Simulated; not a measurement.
# Ge4IrW: single-point calculation

The run: single-point calculation of Ge4IrW (P-6m2, 6 atoms in the cell). Method and program: DFT, PBE, plane waves, PAW, no spin polarisation.

The structure was made by a generator, so it may or may not be a known phase. Figures and captions count atoms from 1; the log counts them from 0 in places.

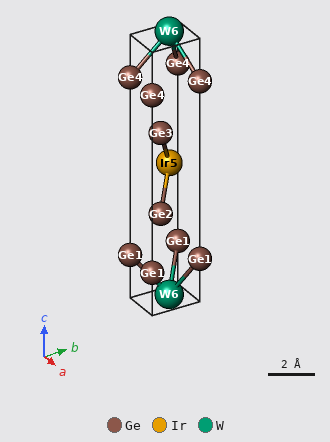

Fig. 1: The structure as given in the input (ball-and-stick view of the cell of the calculation, seen slightly off an axis; atoms are numbered from 1 in the order of the input).

**The input**
```yaml
crystal:
  lattice:
    - [3.115304667, 0.0, 0.0]
    - [-1.5576523335, 2.6979329821, 0.0]
    - [0.0, 0.0, 11.9072332879]
  atoms:
    - { symbol: Ge, position: [0.0, 0.0, 0.1628121327] }
    - { symbol: Ge, position: [0.6666666667, 0.3333333333, 0.3465407018] }
    - { symbol: Ge, position: [0.6666666667, 0.3333333333, 0.6534592982] }
    - { symbol: Ge, position: [0.0, 0.0, 0.8371878673] }
    - { symbol: Ir, position: [0.3333333333, 0.6666666667, 0.5] }
    - { symbol: W, position: [0.3333333333, 0.6666666667, 0.0] }
basis:
  ecutwfc: 420
kpoints:
  mp_grid: { grid: [12, 12, 4] }
hamiltonian:
  xc: pbe
scf:
  occupations: { method: gaussian, width: 0.1 }
  lower_state_search: "off"
  algorithm: direct_min
output:
  forces: true
  eigenvalues: true
  stress: true
```

Run as:
```bash
dft run input.yaml --threads 1 --pin off --max-ram 2560MiB --backend cpu --events-out ev --progress --plain --runs-dir out
```

**What the program printed**
```
Engine: dft, x86_64-unknown-linux-gnu
Pseudopotentials: kind: paw
Pseudopotential: Ge, paw, valence charge 14, recommended cutoff 420 eV (normal), Ge.paw
Pseudopotential: Ir, paw, valence charge 17, recommended cutoff 420 eV (normal), Ir.paw
Pseudopotential: W, paw, valence charge 14, recommended cutoff 420 eV (normal), W.paw
Functional definition: PBE
  parameter kappa = 0.804
  parameter beta = 0.06672455060314922
  exchange = pbe_x(kappa = kappa, mu = beta*pi^2/3)
  correlation = pbe_c(beta = beta)
Crystal: 6 atoms, lattice volume = 100.079 Å³
Basis set: ecut = 420 eV, 1947 PW (Γ), exchange–correlation on 48×48×160 points (8 copies of the dense FFT grid, shifted against one another)
Bands: 53, of which v1, the nominal top of the filled ones, is band 44 counted from 1 (43 counted from 0)
Symmetry: 12 space group operations
Space group: P-6m2 (ITA 187), of the structure as read, at distance tolerance 4.6e-5 Å
k-points: 57 of 576 (time reversal used)
Non-local potential: Ge, projectors of the file, l = 0: 2, l = 1: 2, l = 2: 3, l = 3: 1
Non-local potential: Ir, projectors of the file, l = 0: 3, l = 1: 2, l = 2: 2, l = 3: 1
Non-local potential: W, projectors of the file, l = 0: 3, l = 1: 2, l = 2: 2, l = 3: 1
PAW form: soft (Blöchl's): semilocal exchange-correlation on the pseudo side does not see the compensation charge
PAW one-centre angular grid: Ge, 590 points (default); XC on 64 Gauss nodes
PAW one-centre angular grid: Ir, 590 points (default); XC on 64 Gauss nodes
PAW one-centre angular grid: W, 590 points (default); XC on 64 Gauss nodes
Initial density: superposition of atomic densities (neutral atoms: chi_scale 0, normalization atom), corrected by the library's trained network
Initial wavefunctions: pseudopotential atomic-orbital guess
Functional: x = pbe(κ = 0.804, μ = 0.2195149727645171), c = pbe(β = 0.06672455060314922)
SCF iter   1: F=—  HF=-39499.147469 eV  |F-HF|=—  |Δ(HF+E_count)|=         —  Δρ=5.69e-3  dr2=7.87e-2  ethr=1.77e-3  ⟨swp⟩=5.4  Hψ=11760  notcnv=0
preconditioner: auto → Kerker (q_TF=auto, 2.665 Å⁻¹)  [metal: Δε(μ)=0.016 eV  Ē_g=18.986 eV  σ=0.100 eV  W_gap=0.09  n_scr=40 (ndim 8)  ℏωp=31.3 eV  f_vac=0.000  D(μ)=3.31/eV (n_scr^D=26)]
iter 2 solved again at ethr=2.71e-6 eV; its pass at ethr=9.05e-5 eV (dr2=2.35e-3 eV) is discarded
SCF iter   2: F=—  HF=-39499.145681 eV  |F-HF|=—  |Δ(HF+E_count)|=   1.79e-3  Δρ=1.15e-3  dr2=2.70e-3  ethr=2.71e-6  ⟨swp⟩=3.8  Hψ=11455  notcnv=0
SCF iter   3: F=—  HF=-39499.145030 eV  |F-HF|=—  |Δ(HF+E_count)|=   6.51e-4  Δρ=4.41e-4  dr2=4.23e-4  ethr=2.71e-6  ⟨swp⟩=3.0  Hψ=6202  notcnv=0
SCF iter   4: F=—  HF=-39499.144987 eV  |F-HF|=—  |Δ(HF+E_count)|=   4.32e-5  Δρ=1.89e-4  dr2=4.36e-4  ethr=4.86e-7  ⟨swp⟩=2.0  Hψ=5528  notcnv=0
SCF iter   5: F=—  HF=-39499.144973 eV  |F-HF|=—  |Δ(HF+E_count)|=   1.40e-5  Δρ=3.17e-5  dr2=2.83e-6  ethr=4.86e-7  ⟨swp⟩=2.0  Hψ=5518  notcnv=0
SCF iter   6: F=-39499.144973 eV  HF=-39499.144973 eV  |F-HF|=2.30e-8  |Δ(HF+E_count)|=   4.31e-7  Δρ=3.90e-6  dr2=1.56e-8  ethr=3.25e-9  ⟨swp⟩=2.2  Hψ=5536  notcnv=0
SCF 1 converged in 6 iterations: F = -39499.144973 eV  dr2 = 1.56e-8
  Residual-converged pass: ⟨swp⟩=3.7  Hψ=7927  notcnv=0  max |occ|·‖R‖ = 6.6e-6 eV (tolerance 6.7e-6 eV)  dr2=2.20e-8  dr2_onsite=3.68e-9  max |Δocc| = 2.3e-9
  greatest PAW one-centre occupation: 1.000 electrons in one spin orbital (limit 2), on the Ir atom at site 4 (counted from 0), in its partial waves of l = 0
SCF converged after 6 iterations
Stability not checked: this state was not tested for a lower state beside it, because a direct minimisation reached the state, and no test of it is asked (direct_minimisation; see scf.lower_state_search)
Free energy (F): -39499.144973 eV
Harris-Foulkes:  -39499.144973 eV  (|F-HF|=2.30e-8)
Internal energy: -39499.127673 eV  (E = F + TS)
E sigma→0 (E₀):  -39499.136323 eV
Entropy (-TS):   -0.017300 eV (-2.883 meV/atom)
Fermi energy:    15.579477 eV
--- Per-component energies (eV) ---
  E_band       = -625.088906
  E_kinetic    = 1521.095590
  E_local      = -10526.043530  (includes V_loc(G=0)·N_el)
  E_nonlocal   = 1744.695214
  E_hartree    = 4517.420562
  E_xc         = -838.266204
  E_vxc        = -798.803747  (∫ρ·V_xc dr)
  E_paw        = -25861.644515  (= ΣΔE_a)
  E_vpaw       = -1600.873026  (= ΣTr[D̂ρ^β])
  E_aug_tail   = 0.001208  (compensation charges beyond the density's cutoff)
  E_ewald      = -10056.385997
  E_smearing   = -0.017300  (= −TS)
  E_closure    = 0.000000  (closes the sum)
  Σ components = -39499.144973   (vs F -39499.144973, Δ=0.00e0)
--- Forces (eV/Å), atoms counted from 1 ---
  atom   1  Ge     0.00000000     0.00000000     0.00161057
  atom   2  Ge     0.00000000    -0.00000000    -0.00004321
  atom   3  Ge     0.00000000    -0.00000000     0.00004321
  atom   4  Ge     0.00000000     0.00000000    -0.00161057
  atom   5  Ir     0.00000000    -0.00000000     0.00000000
  atom   6  W      0.00000000     0.00000000     0.00000000
  max |Σ_I F_I| component: 3.24e-16 eV/Å
--- Stress (GPa, compression-positive) ---
        0.000225       0.000000       0.000000
        0.000000       0.000225       0.000000
        0.000000       0.000000      -0.009243
  P = ⅓ Tr σ = -0.0029 GPa (-0.029 kbar)
--- Band table (eV; the first three rows and the last of 57) ---
  k-point 0: bands = ["-76.5935", "-58.2162", "-33.7207", "-33.3707", "-33.3707", "-22.4943", "-22.3071", "-22.3071", "-9.2196", "-9.2196", "-9.2159", "-9.2159", "-9.1715", "-9.1608", "-9.1510", "-9.1510", "-9.1501", "-9.1501", "-8.9161", "-8.9161", "-8.9133", "-8.9133", "-8.8779", "-8.8713", "-8.8514", "-8.8514", "-8.8506", "-8.8506", "2.4504", "3.2695", "4.2757", "6.4385", "8.2808", "10.8557", "12.5166", "12.5166", "12.7519", "13.2248", "13.4775", "13.4775", "14.7653", "14.7653", "16.4863", "16.4863", "17.7169", "20.0694", "21.4160", "21.4160", "21.7063", "21.7063", "22.9480", "22.9480", "23.1299"]
  k-point 1: bands = ["-76.5935", "-58.2162", "-33.7207", "-33.3707", "-33.3707", "-22.4943", "-22.3071", "-22.3071", "-9.2196", "-9.2196", "-9.2159", "-9.2159", "-9.1715", "-9.1608", "-9.1510", "-9.1510", "-9.1500", "-9.1500", "-8.9161", "-8.9161", "-8.9132", "-8.9132", "-8.8779", "-8.8714", "-8.8514", "-8.8514", "-8.8506", "-8.8506", "2.5106", "3.0776", "4.6034", "6.0106", "8.7648", "10.5240", "12.5166", "12.5166", "12.5864", "13.4606", "13.4775", "13.4775", "14.7653", "14.7653", "16.4864", "16.4864", "17.9582", "19.6908", "21.4534", "21.4534", "21.6582", "21.6582", "22.9719", "22.9719", "23.1166"]
  k-point 2: bands = ["-76.5935", "-58.2162", "-33.7207", "-33.3707", "-33.3707", "-22.4943", "-22.3071", "-22.3071", "-9.2196", "-9.2196", "-9.2159", "-9.2159", "-9.1715", "-9.1608", "-9.1510", "-9.1510", "-9.1500", "-9.1500", "-8.9161", "-8.9161", "-8.9132", "-8.9132", "-8.8779", "-8.8714", "-8.8513", "-8.8513", "-8.8506", "-8.8506", "2.6151", "2.8783", "5.2130", "5.3269", "9.4747", "9.9044", "12.5022", "12.5166", "12.5166", "13.4775", "13.4775", "13.6130", "14.7652", "14.7652", "16.4864", "16.4864", "18.3596", "19.1699", "21.5416", "21.5416", "21.5594", "21.5594", "23.0062", "23.0062", "23.0925"]
  k-point 56: bands = ["-76.5869", "-58.1916", "-33.6997", "-33.4717", "-33.4672", "-22.5791", "-22.5666", "-22.4277", "-9.1964", "-9.1922", "-9.1900", "-9.1858", "-9.1725", "-9.1712", "-9.1687", "-9.1666", "-9.1344", "-9.1262", "-8.8938", "-8.8880", "-8.8859", "-8.8847", "-8.8766", "-8.8699", "-8.8673", "-8.8608", "-8.8309", "-8.8284", "7.6128", "7.7427", "8.1051", "8.2591", "10.2964", "10.3444", "10.9481", "11.1364", "11.2546", "11.5343", "13.1549", "13.2421", "13.3104", "13.4114", "13.4956", "13.8528", "15.7245", "16.4305", "16.8855", "16.9924", "17.4070", "18.5130", "20.3030", "20.6533", "20.7906"]
```

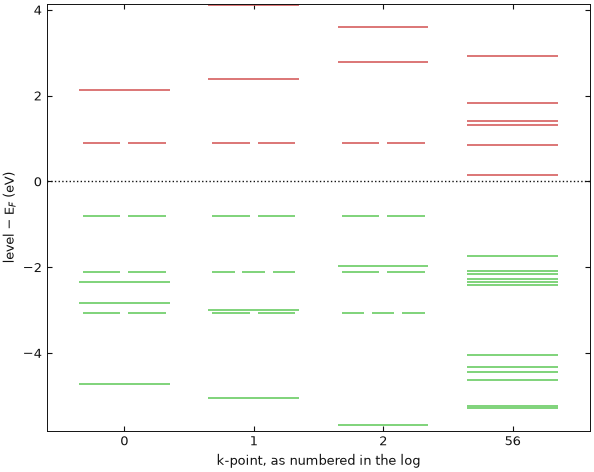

Fig. 2: Kohn–Sham levels near the Fermi level (dotted) at the few k-points that the log prints; levels within 0.02 eV of each other stand side by side. The system is metallic on the full mesh.

**Summary**

```tsv
quantity	value
outcome	converged
space group (tolerance 0.01 Å)	P-6m2 (187)
electrons treated	87
free energy	−39499.1450 eV
Fermi energy	15.579 eV
gap on the k-point mesh	none (metallic)
pressure	0.00 GPa
largest force (length of the vector)	0.002 eV/Å
hardware	1 thread of Intel Xeon @ 2.70GHz, 189 GiB of memory available, shared host
wall time	1.7 min
peak memory	0.93 GiB
```

Settings chosen away from the usual ones: scf.lower_state_search set to off; scf.algorithm set to direct_min. Spin–orbit coupling is left out, which matters for Ir and W.
